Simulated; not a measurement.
# Run report: C2H3LiS, geometry relaxation

- system: C2H3LiS
- method: RKS PBE-D4/def2-SVP

Figures and captions count atoms from 1; the log counts them from 0 in places.

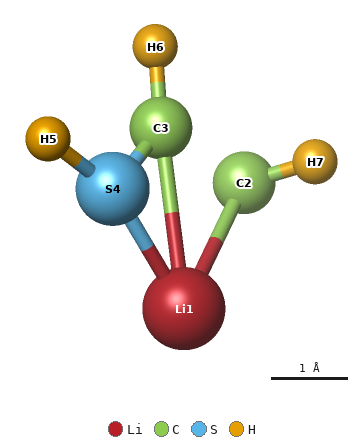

*The structure as given in the input (ball-and-stick view, seen at a tilt; atoms are numbered from 1 in the order of the input). Sticks mark near contacts.*

Bond lengths as drawn: C–H 1.06 to 1.09 Å, C–Li 2.40 to 2.44 Å, C–S 1.33 Å, H–S 1.36 Å and Li–S 1.94 Å.

Input file:
```yaml
crystal:
  periodic: [false, false, false]
  atoms:
    - {symbol: Li, position_ang: [-0.865619, -1.619003, -0.539519]}
    - {symbol: C, position_ang: [-0.679236, 0.646848, -1.295001]}
    - {symbol: C, position_ang: [0.120646, 0.432281, 0.334684]}
    - {symbol: S, position_ang: [-0.008004, -0.734361, 0.963751]}
    - {symbol: H, position_ang: [0.551558, -0.726796, 2.203281]}
    - {symbol: H, position_ang: [0.584929, 1.360418, 0.670781]}
    - {symbol: H, position_ang: [0.173955, 0.643112, -1.924010]}
basis:
  gaussian: {orbitals: def2-SVP}
hamiltonian: {xc: pbe, dispersion: d4}
relax: {f_tol: 0.03, max_steps: 250}
```

Launched with:
```bash
dft run in.yaml --threads 2 --pin off --events-out ev --progress --plain --max-ram 4352MiB
```

Log:
```
Functional definition: PBE
  name "PBE"
  cite "Perdew, Burke & Ernzerhof, Phys. Rev. Lett. 77, 3865 (1996) doi:10.1103/PhysRevLett.77.3865"
  parent pbe
  parameter kappa = 0.804
  parameter beta = 0.06672455060314922
  exchange = pbe_x(kappa = kappa, mu = beta*pi^2/3)
  correlation = pbe_c(beta = beta)
831 factors; their error is unknown
mean field evaluation 1: about -13119.0570 eV, gradient 7.9e1 eV
mean field evaluation 2: about -12956.3979 eV, gradient 1.8e2 eV
mean field evaluation 4: about -13123.4305 eV, gradient 6.0e1 eV
mean field evaluation 8: about -13139.3514 eV, gradient 4.9e0 eV
mean field evaluation 16: about -13139.3811 eV, gradient 4.7e-2 eV
mean field evaluation 32: about -13139.2893 eV, gradient 2.8e0 eV
mean field -13139.38110693 eV, -482.8633494872 hartree, gradient 6.8e-5 eV, S^2 0.000000; 2 other end points of the search recorded, 0 dependent functions left out
the calculation of the forces begins
reference -13139.38116012 eV, -482.8633514421 hartree; 17, 17 occupied and 53, 53 virtual orbitals, 831 factors
relax step   1: F+E_penalty+E_count = -13139.51753744 eV  Δ(F+E_penalty+E_count) = +0.000e0 eV  max|allowed force component| = 2.569e1 eV/Å  Δτ_max = 0.0000 Å  (67 SCF iters, accepted)
these checks for a lower state are left out or cut short: starts, cluster_reference, orbital_swaps, neighbouring_geometries, increment
831 factors; their error is unknown
mean field -13143.94847703 eV, -483.0311972426 hartree, gradient 1.3e-5 eV, S^2 0.000000; 0 other end points of the search recorded, 0 dependent functions left out
[... from here on the field's lines of each further geometry are left out, up to the last ...]
relax step   2: F+E_penalty+E_count = -13144.08487782 eV  Δ(F+E_penalty+E_count) = -4.567e0 eV  max|allowed force component| = 1.068e1 eV/Å  Δτ_max = 0.1931 Å  (37 SCF iters, accepted)
relax step   3: F+E_penalty+E_count = -13146.67654268 eV  Δ(F+E_penalty+E_count) = -2.592e0 eV  max|allowed force component| = 4.228e0 eV/Å  Δτ_max = 0.1975 Å  (35 SCF iters, accepted)
relax step   4: F+E_penalty+E_count = -13147.66776960 eV  Δ(F+E_penalty+E_count) = -9.912e-1 eV  max|allowed force component| = 2.185e0 eV/Å  Δτ_max = 0.1948 Å  (35 SCF iters, accepted)
relax step   5: F+E_penalty+E_count = -13148.20368418 eV  Δ(F+E_penalty+E_count) = -5.359e-1 eV  max|allowed force component| = 1.413e0 eV/Å  Δτ_max = 0.2000 Å  (37 SCF iters, accepted)
relax step   6: F+E_penalty+E_count = -13148.46119239 eV  Δ(F+E_penalty+E_count) = -2.575e-1 eV  max|allowed force component| = 1.016e0 eV/Å  Δτ_max = 0.1956 Å  (36 SCF iters, accepted)
relax step   7: F+E_penalty+E_count = -13148.59661769 eV  Δ(F+E_penalty+E_count) = -1.354e-1 eV  max|allowed force component| = 6.060e-1 eV/Å  Δτ_max = 0.1999 Å  (35 SCF iters, accepted)
relax step   8: F+E_penalty+E_count = -13148.66416039 eV  Δ(F+E_penalty+E_count) = -6.754e-2 eV  max|allowed force component| = 9.230e-1 eV/Å  Δτ_max = 0.1950 Å  (36 SCF iters, accepted)
relax step   9: F+E_penalty+E_count = -13148.69988854 eV  Δ(F+E_penalty+E_count) = -3.573e-2 eV  max|allowed force component| = 5.201e-1 eV/Å  Δτ_max = 0.0791 Å  (32 SCF iters, accepted)
relax step  10: F+E_penalty+E_count = -13148.70939249 eV  Δ(F+E_penalty+E_count) = -9.504e-3 eV  max|allowed force component| = 2.313e-1 eV/Å  Δτ_max = 0.0472 Å  (30 SCF iters, accepted)
relax step  11: F+E_penalty+E_count = -13148.71646753 eV  Δ(F+E_penalty+E_count) = -7.075e-3 eV  max|allowed force component| = 1.279e-1 eV/Å  Δτ_max = 0.0333 Å  (30 SCF iters, accepted)
relax step  12: F+E_penalty+E_count = -13148.71835862 eV  Δ(F+E_penalty+E_count) = -1.891e-3 eV  max|allowed force component| = 7.764e-2 eV/Å  Δτ_max = 0.0241 Å  (31 SCF iters, accepted)
relax step  13: F+E_penalty+E_count = -13148.71891589 eV  Δ(F+E_penalty+E_count) = -5.573e-4 eV  max|allowed force component| = 3.309e-2 eV/Å  Δτ_max = 0.0131 Å  (31 SCF iters, accepted)
the calculation of the forces begins
reference -13148.58674860 eV, -483.2016505789 hartree; 17, 17 occupied and 53, 53 virtual orbitals, 831 factors
relax step  14: F+E_penalty+E_count = -13148.71911378 eV  Δ(F+E_penalty+E_count) = -1.979e-4 eV  max|allowed force component| = 2.878e-2 eV/Å  Δτ_max = 0.0128 Å  (31 SCF iters, accepted)
```

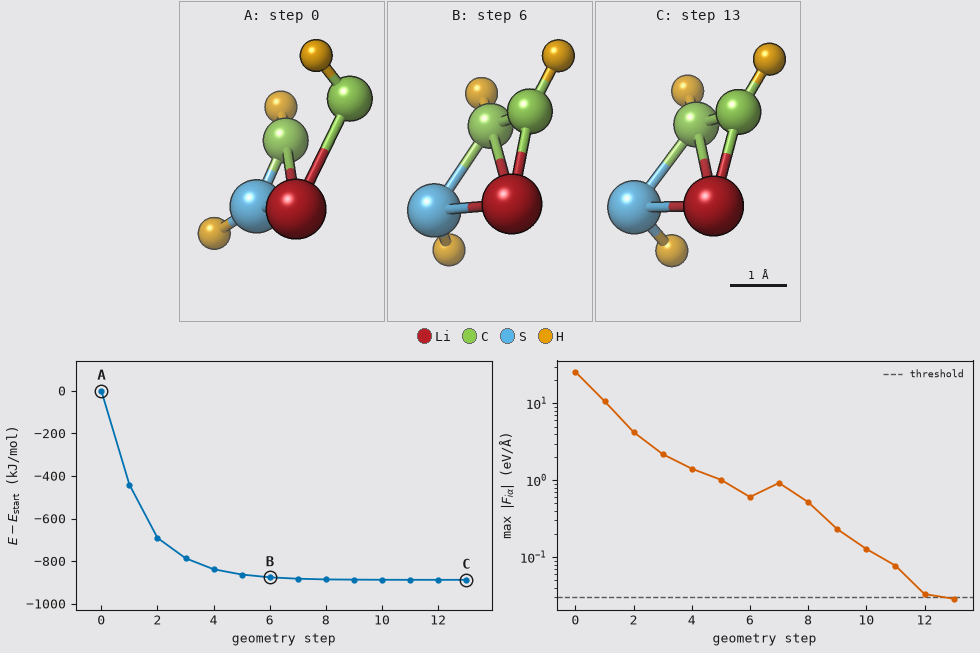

*Frames of the relaxation (ball-and-stick view, seen at a tilt) above the curves, on which the letters mark them (the first geometry is step 0 here and step 1 in the log).*

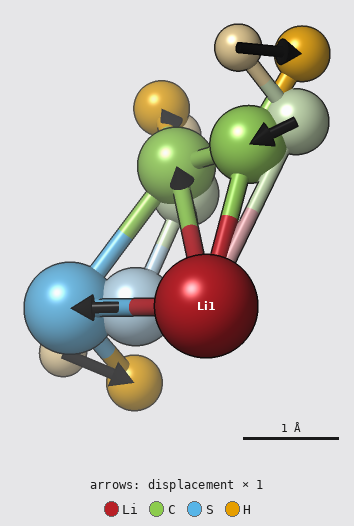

*Start (faint) and end (solid) with the displacements as black arrows, at true length (ball-and-stick view, seen at a tilt). The two geometries are laid on each other by the best rigid fit.*

The atom that moves furthest after the best rigid fit is H5 (0.81 Å). By element the largest moves are H 0.81 Å, S 0.70 Å, C 0.56 Å, Li 0.07 Å. Among the contacts that change: C3–S4 1.332 → 1.869 Å, C2–C3 1.828 → 1.346 Å, Li1–S4 1.944 → 2.415 Å, Li1–C2 2.396 → 1.951 Å. Among the angles that change: Li1–C2–H7 104.3° → 153.3°, Li1–S4–H5 152.7° → 103.7°, Li1–S4–C3 94.4° → 68.3°. Over 13 geometry steps the energy falls by 887.8 kJ/mol. Largest force component: 26 eV/Å at the start, 0.029 eV/Å at the end. (Atoms are counted from 1 in the order of the input.)

```
831 factors; their error is unknown
mean field -13148.58669015 eV, -483.2016484309 hartree, gradient 1.7e-5 eV, S^2 0.000000; 1 other end points of the search recorded, 0 dependent functions left out
the calculation of the forces begins
reference -13148.58674860 eV, -483.2016505789 hartree; 17, 17 occupied and 53, 53 virtual orbitals, 831 factors
Total energy: -13148.71917223 eV, -483.2065170575 hartree
Atom 0 at    -0.976375    -1.537089    -0.569087 Å, force    -0.003107     0.000555    -0.004863 eV/Å
Atom 1 at    -0.378964     0.244814    -1.092730 Å, force     0.003065    -0.023881     0.028776 eV/Å
Atom 2 at     0.346238     0.433074     0.025125 Å, force     0.000672    -0.000585    -0.013382 eV/Å
Atom 3 at     0.570589    -0.998644     1.205820 Å, force     0.000377     0.007453     0.009330 eV/Å
Atom 4 at    -0.239874    -0.583809     2.229370 Å, force     0.001457    -0.003125    -0.005384 eV/Å
Atom 5 at     0.934949     1.309027     0.369456 Å, force     0.000504    -0.003060     0.004743 eV/Å
Atom 6 at    -0.378335     1.135125    -1.753987 Å, force    -0.002968     0.022642    -0.019220 eV/Å
Dipole moment:    -0.423582    -0.525101     0.200293 e Å
```

Trajectory as extended XYZ (Å, eV, eV/Å), 14 frames, from step=1 to step=14:
```
7
Properties=species:S:1:pos:R:3:forces:R:3 step=1 energy=-13139.51754
Li   -0.8656   -1.6190   -0.5395   -1.3683  -0.7064  -2.8725
C    -0.6792    0.6468   -1.2950   -1.1336  -2.9925   5.4506
C     0.1206    0.4323    0.3347    1.5256  25.6914 -17.0832
S    -0.0080   -0.7344    0.9638   -1.8828 -23.4339  14.4303
H     0.5516   -0.7268    2.2033   -0.1747   0.1073   1.3954
H     0.5849    1.3604    0.6708    0.9167   0.0908  -0.2164
H     0.1740    0.6431   -1.9240    2.1172   1.2433  -1.1043
7
Properties=species:S:1:pos:R:3:forces:R:3 step=2 energy=-13144.08488
Li   -0.9026   -1.6424   -0.6193   -0.9396  -0.3115  -1.9238
C    -0.6866    0.4901   -1.1824    3.0213  -1.8528   4.2293
C     0.1409    0.4988    0.2586   -1.5907  10.6842 -10.4263
S    -0.0082   -0.7766    0.9843   -0.2938  -9.8629   7.3736
H     0.5088   -0.7244    2.2645   -0.3726   0.2194   0.4914
H     0.6476    1.4057    0.5902    0.9927   0.1243  -0.0206
H     0.1784    0.7514   -1.8819   -0.8172   0.9993   0.2764
7
Properties=species:S:1:pos:R:3:forces:R:3 step=3 energy=-13146.67654
Li   -0.9336   -1.6545   -0.6784   -0.6979  -0.2068  -1.2589
C    -0.5875    0.4089   -1.0320    2.3745  -0.7336  -0.9947
C     0.0934    0.5504    0.1609   -0.5163   4.2275  -3.0566
S    -0.0128   -0.8170    1.0095    0.3413  -3.9775   4.1435
H     0.4961   -0.7091    2.2909   -0.2973   0.2211   0.2115
H     0.6688    1.4168    0.5361    0.7361  -0.0033  -0.0785
H     0.1539    0.8070   -1.8730   -1.9404   0.4727   1.0337
7
Properties=species:S:1:pos:R:3:forces:R:3 step=4 energy=-13147.66777
Li   -0.9701   -1.6744   -0.7368   -0.3396   0.0094  -0.5998
C    -0.4755    0.2862   -1.0618    1.3264   1.0217  -2.1846
C     0.0549    0.5720    0.1407    0.8560   1.3543  -0.5307
S     0.0036   -0.8672    1.1027    0.3559  -1.4630   2.0194
H     0.4669   -0.6793    2.3855   -0.3254   0.2200  -0.0079
H     0.7433    1.3928    0.4852   -0.2398  -0.2704  -0.1434
H     0.0551    0.9725   -1.9014   -1.6334  -0.8720   1.4470
7
Properties=species:S:1:pos:R:3:forces:R:3 step=5 energy=-13148.20368
Li   -1.0319   -1.6271   -0.7783   -0.3332   0.1445  -0.2753
C    -0.4043    0.2531   -1.0987    0.7863   0.8420  -1.4129
C     0.1685    0.4760    0.0994    0.1142   0.6015  -0.1615
S     0.1545   -0.9918    1.1438    0.7867   0.0490   1.2160
H     0.3315   -0.5511    2.4531   -0.4365  -0.1617  -0.4508
H     0.7381    1.3742    0.4686   -0.0673  -0.5230   0.0192
H    -0.0782    1.0693   -1.8740   -0.8502  -0.9523   1.0652
7
Properties=species:S:1:pos:R:3:forces:R:3 step=6 energy=-13148.46119
Li   -1.1027   -1.5756   -0.7923   -0.1094   0.1609   0.0570
C    -0.3362    0.2164   -1.1322    0.2586   0.7023  -0.4454
C     0.1913    0.4506    0.0928    0.2684  -0.0277  -0.3936
S     0.3428   -1.0413    1.1629    0.3056   0.7782   1.0158
H     0.1993   -0.5055    2.4736   -0.2383  -0.4862  -1.0055
H     0.7422    1.3596    0.4519   -0.1420  -0.3864   0.1279
H    -0.1585    1.0984   -1.8427   -0.3429  -0.7410   0.6437
7
Properties=species:S:1:pos:R:3:forces:R:3 step=7 energy=-13148.59662
Li   -1.0424   -1.5732   -0.7433   -0.0711   0.0699   0.1615
C    -0.3557    0.2255   -1.1189    0.0066   0.6060  -0.4472
C     0.2915    0.4481    0.0419   -0.0755   0.2565   0.3079
S     0.4137   -0.9850    1.1865    0.4033  -0.3767   0.2838
H     0.0094   -0.5596    2.4433   -0.1692   0.1187  -0.5070
H     0.8607    1.3327    0.4216   -0.1382  -0.1650  -0.1415
H    -0.2989    1.1141   -1.8170    0.0442  -0.5095   0.3424
7
Properties=species:S:1:pos:R:3:forces:R:3 step=8 energy=-13148.66416
Li   -1.0602   -1.5420   -0.6354    0.0877   0.0597   0.1188
C    -0.3596    0.2294   -1.0995    0.1260   0.3645  -0.3560
C     0.3214    0.4493    0.0438    0.0104  -0.1058  -0.0077
S     0.5668   -1.0051    1.1655   -0.6000   0.3811   0.9230
H    -0.1448   -0.5747    2.3249    0.5125  -0.3737  -0.8966
H     0.8738    1.3411    0.4186   -0.0362  -0.0823  -0.0995
H    -0.3192    1.1046   -1.8039   -0.1003  -0.2436   0.3180
7
Properties=species:S:1:pos:R:3:forces:R:3 step=9 energy=-13148.69989
Li   -1.0408   -1.5313   -0.5790    0.0867   0.0475   0.0267
C    -0.3295    0.2175   -1.1104   -0.1640   0.5201  -0.2457
C     0.3456    0.4455    0.0343   -0.0454  -0.0296  -0.0636
S     0.5684   -0.9947    1.1789   -0.1385   0.0023   0.4160
H    -0.1963   -0.6013    2.2711    0.2123  -0.0694  -0.3524
H     0.8947    1.3430    0.3979   -0.0643  -0.0739  -0.0275
H    -0.3638    1.1238   -1.7789    0.1131  -0.3969   0.2466
7
Properties=species:S:1:pos:R:3:forces:R:3 step=10 energy=-13148.70939
Li   -1.0100   -1.5120   -0.5683    0.0278   0.0002   0.0026
C    -0.3449    0.2340   -1.1309   -0.0783   0.0322   0.0600
C     0.3224    0.4182    0.0250    0.1175   0.2313  -0.0714
S     0.5758   -1.0046    1.1976   -0.1718  -0.0766   0.0855
H    -0.1854   -0.5745    2.2632    0.0817  -0.0576  -0.1657
H     0.8773    1.3007    0.4096   -0.0390   0.0473  -0.0598
H    -0.3570    1.1405   -1.7822    0.0621  -0.1768   0.1488
7
Properties=species:S:1:pos:R:3:forces:R:3 step=11 energy=-13148.71647
Li   -1.0055   -1.5195   -0.5613    0.0020  -0.0246  -0.0030
C    -0.3634    0.2367   -1.1055    0.0635   0.1068  -0.0887
C     0.3406    0.4303    0.0265   -0.0659   0.1041  -0.0264
S     0.5709   -1.0014    1.1942    0.0510  -0.0812  -0.0282
H    -0.2048   -0.5919    2.2425   -0.0544   0.0375   0.0550
H     0.8937    1.3212    0.3941    0.0285  -0.0346  -0.0366
H    -0.3533    1.1271   -1.7766   -0.0248  -0.1080   0.1279
7
Properties=species:S:1:pos:R:3:forces:R:3 step=12 energy=-13148.71836
Li   -0.9945   -1.5276   -0.5643   -0.0005  -0.0125  -0.0080
C    -0.3657    0.2377   -1.1013   -0.0014   0.0776  -0.0177
C     0.3399    0.4348    0.0286    0.0026   0.0188  -0.0536
S     0.5695   -1.0006    1.1967    0.0156  -0.0116   0.0361
H    -0.2199   -0.5901    2.2382   -0.0066   0.0038   0.0019
H     0.9138    1.3185    0.3812   -0.0101  -0.0265   0.0000
H    -0.3650    1.1298   -1.7652    0.0004  -0.0496   0.0414
7
Properties=species:S:1:pos:R:3:forces:R:3 step=13 energy=-13148.71892
Li   -0.9847   -1.5326   -0.5665   -0.0019  -0.0026  -0.0089
C    -0.3720    0.2415   -1.0978   -0.0005  -0.0029   0.0331
C     0.3437    0.4333    0.0261   -0.0031   0.0061  -0.0319
S     0.5699   -1.0005    1.2014    0.0007   0.0095   0.0291
H    -0.2304   -0.5857    2.2338    0.0062  -0.0059  -0.0139
H     0.9243    1.3134    0.3751   -0.0022  -0.0146   0.0045
H    -0.3725    1.1330   -1.7581    0.0008   0.0104  -0.0119
7
Properties=species:S:1:pos:R:3:forces:R:3 step=14 energy=-13148.71911
Li   -0.9764   -1.5371   -0.5691   -0.0031   0.0006  -0.0049
C    -0.3790    0.2448   -1.0927    0.0031  -0.0239   0.0288
C     0.3462    0.4331    0.0251    0.0007  -0.0006  -0.0134
S     0.5706   -0.9986    1.2058    0.0004   0.0075   0.0093
H    -0.2399   -0.5838    2.2294    0.0015  -0.0031  -0.0054
H     0.9349    1.3090    0.3695    0.0005  -0.0031   0.0047
H    -0.3783    1.1351   -1.7540   -0.0030   0.0226  -0.0192
```

Key numbers:

```csv
quantity,value
outcome,converged
total energy,−13148.7192 eV
mean-field energy,−13148.5867 eV
dispersion energy,−0.1324 eV
SCF solution under orbital rotations,stable
largest force (length of the vector) at the end,0.038 eV/Å
dipole moment,3.38 D
hardware,"2 threads of Arm Neoverse V1, 23 GiB of memory available, shared host"
wall time,21 s (CPU time 39 s)
peak memory,0.14 GiB
```
